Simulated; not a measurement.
# The crystal structure of ScC

ScC, cubic, space group Fm3̄m (No. 225), with a = 4.634 Å. This is the relaxed structure, by PBEsol.

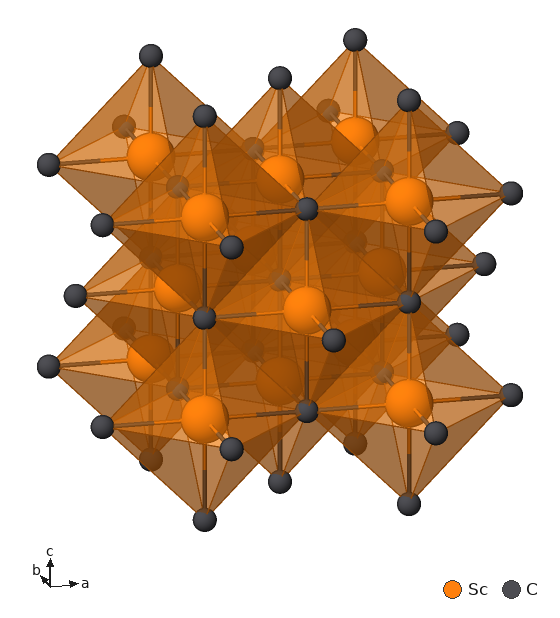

The Sc atoms sit inside the shaded polyhedra. The frame is the conventional cell. Atoms beyond the cell are drawn where they complete the neighbours of those inside.

Around each Sc lie six C, at the corners of a regular octahedron, 2.32 Å away. The ScC₆ octahedra share edges and corners with one another. Each C is bound to six Sc. Taken together, the bonds run through the whole crystal in three dimensions.

With 4 formula units in a cell of 99.5 Å³ the density is 3.80 g/cm³. The run says nothing on whether this crystal structure is the stable one.

Run time: 4.4 s on 4 threads of Arm Neoverse V1, shared host (cell relaxation, PBEsol, ScC, 2 atoms, k-mesh 16×16×16, cutoff 420 eV).
